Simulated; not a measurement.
# Formation energy of O_i in LiTaO₃

An O interstitial, placed in a void with 4 neighbours (O_i) in LiTaO₃ (R3c), in a supercell of 80 atoms, by PBEsol. Formation energies are given with chemical potentials of the pure elements. For O this is the O-rich limit, where the defect costs the least; other conditions shift all charge states alike. The solid line is the lowest formation energy, dotted lines continue each charge state, and the slope is the charge.

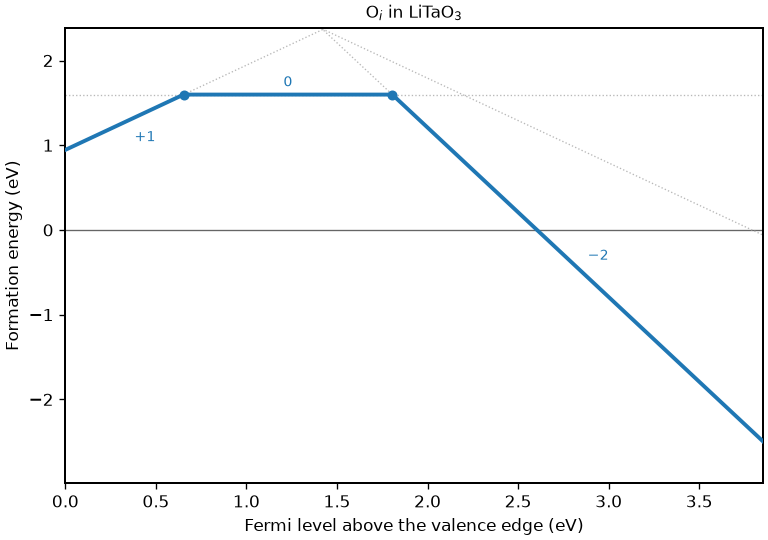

As the Fermi level rises through the gap, the lowest state goes +1 → 0 → −2. The transition levels are ε(+1/0) = 0.65 eV and ε(0/−2) = 1.81 eV above the valence edge. −1 is never the lowest state: the defect goes from 0 straight to −2, which is called negative-U behaviour. The formation energy is negative above about 2.6 eV; the crystal would take up the defect until the Fermi level leaves that range.

```
charge state  formation energy at the valence edge (eV)  at the conduction edge (eV)
          +1                                       0.95                         4.80
           0                                       1.60                         1.60
          −1                                       3.79                        −0.06
          −2                                       5.21                        −2.50
```

Charge states from +1 to −2 were run. Only this site was run; in some charge states another one may be lower. Charged states carry corrections for the periodic images and the potential's zero, of up to 0.15 eV. The gap of 3.85 eV is that of PBEsol, which is as a rule too small; with a hybrid functional levels can move by an eV or more too.

Values given without a source come from calculations.

Measured cost of this study's runs, whether or not they are used above, all on 4 threads of Arm Neoverse V1, shared host:

| run | level | formula | atoms | charge | k-mesh | cutoff | runs | wall time |
| --- | --- | --- | --- | --- | --- | --- | --- | --- |
| relaxation of atoms | PBEsol | Li16Ta16O49 | 81 | -2 to 0 | 1×1×1 | 420 eV | 2 | 5.2 to 5.5 min each |
| relaxation of atoms | PBEsol, spin-polarised | Li16Ta16O49 | 81 | -2 to +1 | 1×1×1 | 420 eV | 4 | 5.2 to 20 min each |
| relaxation of atoms | PBEsol | LiTaO3 | 80 | 0 | 1×1×1 | 420 eV | 1 | 82 s |
| SCF and bands | PBEsol | LiTaO3 | 10 | 0 | 7×7×7 | 420 eV | 2 | 25 s each |
| SCF, from a saved state | PBEsol | Li16Ta16O49 | 81 | -2 to 0 | 2×2×2 | 420 eV | 6 | 1.8 to 2.5 min each |
| SCF and fields at the nuclei, from a saved state | PBEsol, spin-polarised | Li16Ta16O49 | 81 | -2 to +1 | 2×2×2 | 420 eV | 4 | 3.8 to 5.9 min each |
| SCF | PBEsol | LiTaO3 | 80 | 0 | 2×2×2 | 420 eV | 1 | 65 s |
| place-levels (post-processing) | PBEsol | Li16Ta16O49 | 81 | 0 | – | – | 1 | 0.81 s |

Each time is that of one step. Some steps read the files of earlier runs, which need not all be listed here.
